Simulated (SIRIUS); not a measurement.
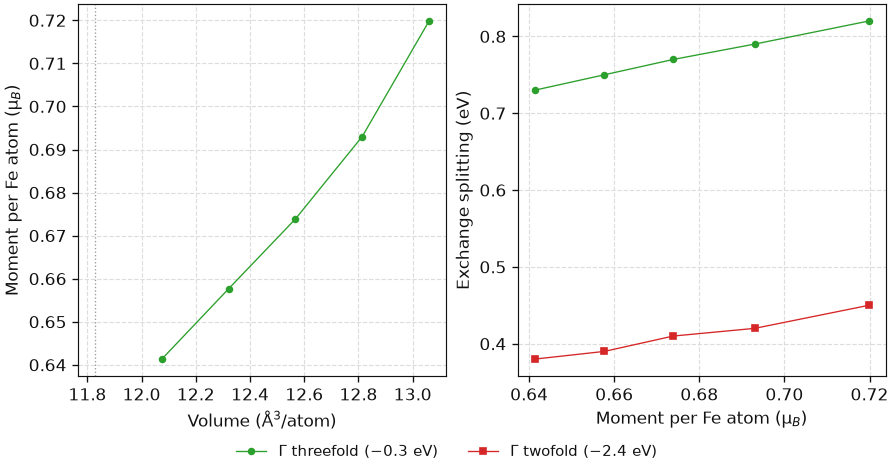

Left: net moment of the cell per Fe atom against volume. Right: exchange splitting (minority less majority energy of one level, in eV) against that moment. Levels are named by k point, degeneracy and the majority energy from the Fermi level at the middle volume. One run is left out (dotted line).

System: CsCl-type AlFe, space group Pm-3m, 2 atoms in the cell. The ferromagnetic cell is scaled at fixed shape and fractional positions; at the middle volume, cubic a = 2.929 Å. Computed with SIRIUS 7.12.0: AM05, all-electron FP-LAPW, collinear spin, ferromagnetic start, no spin-orbit coupling, 9×9×9 k mesh.

```csv
volume (Å³/atom),moment (μB per Fe),Γ threefold (−0.3 eV),Γ twofold (−2.4 eV)
12.07,0.64,0.73,0.38
12.32,0.66,0.75,0.39
12.57,0.67,0.77,0.41
12.81,0.69,0.79,0.42
13.06,0.72,0.82,0.45
```

Estimate the moment and the splittings at 11.83 Å³/atom.

A straight line through the other moments gives 0.62 μB, and straight lines of splitting against moment then give 0.71 and 0.36 eV. The run gives 0.62 μB and 0.71 and 0.36 eV.

The moment grows from 0.62 to 0.72 μB as the cell expands, and the splittings follow: 0.71 to 0.82 eV for Γ threefold (−0.3 eV) and 0.36 to 0.45 eV for Γ twofold (−2.4 eV). Splitting over moment is 1.14 and 0.58 to 0.63 eV per μB, nearly constant, as the Stoner picture Δ = I·m has it.

The magnetic state is the one that this start led to; another may lie lower.

Cost: 6 timed runs behind this (AM05 equation of state; inputs of 2 atoms) took 64 to 81 s of wall time each (median 69 s), on one thread of Arm Neoverse V2. The hosts were shared, so the times are rough.
